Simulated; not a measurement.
# LiH: vibrational heat capacity

LiH in the cubic space group Fm3̄m, with a = 3.908 Å. The phonons behind the curve were computed with LDA from the forces in 5 × 5 × 5 supercells with displaced atoms, at the computed lattice constants.

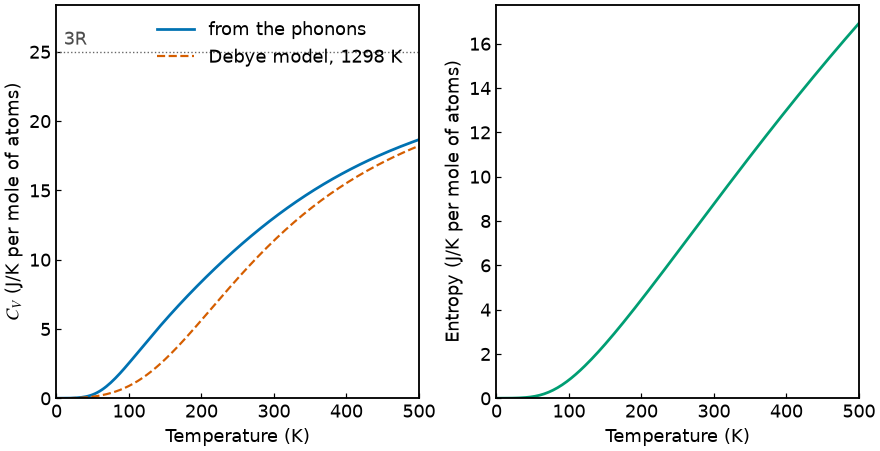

At 300 K the heat capacity is 13.0 J/K per mole of atoms, 52 % of the classical 3R = 24.9. Half of 3R is reached at 287 K. The highest phonon frequency is 1107 cm⁻¹, which corresponds to 1592 K: far below that temperature the stiffest modes are hardly excited. The dashed line is a Debye model with 1298 K, taken from the second moment of the spectrum. It departs most near 172 K, where it is 2.9 J/K lower than the sum over the computed modes. The vibrational entropy at 300 K is 8.7 J/K per mole of atoms. The calculation is harmonic and at constant volume, so a measured heat capacity at constant pressure lies somewhat higher at high temperature.

Run time: 3.5 min on 1 × NVIDIA GB200 with 18 threads of Arm Neoverse V2, shared host (finite-displacement phonons and thermal conductivity, LDA, LiH, 2 atoms in the unit cell, k-mesh 10×10×10, cutoff 420 eV, supercell 5×5×5, third-order supercell 5×5×5, dense mesh 27×27×27).
